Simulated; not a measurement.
# How the atoms sit in PbTe

PbTe, cubic, space group Fm3̄m (No. 225), a = 6.518 Å. This is the relaxed structure, by HSE06.

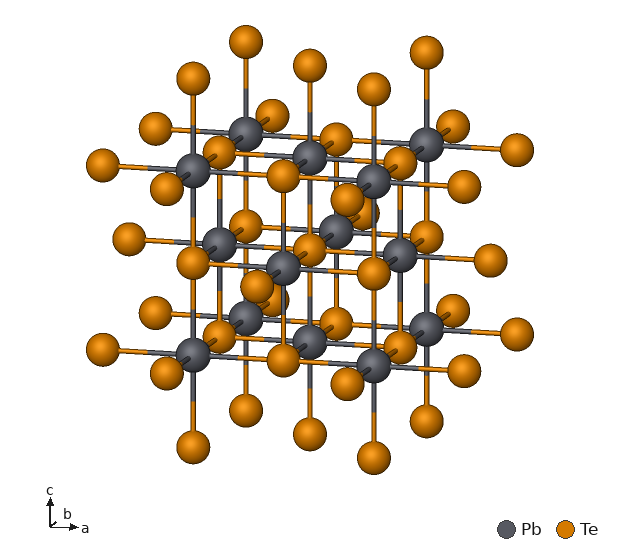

Atoms beyond the cell are drawn where they complete the neighbours of those inside.

## Exercises

1. By how many Te atoms is Pb surrounded, and in which shape?
2. And seen from Te: to which atoms is it bound?
3. Which formula do these two numbers give?

## Answers

1. Six Te, at the corners of a regular octahedron, 3.26 Å away.
2. To six Pb.
3. Each Pb has 6 bonds to Te and each Te has 6 to Pb, so there is 6/6 = 1 Te for each Pb: PbTe.

The run (cell relaxation, HSE06, TePb, 2 atoms, k-mesh 6×6×6, cutoff 420 eV) took 80 s on 4 threads of Arm Neoverse V2, shared host.
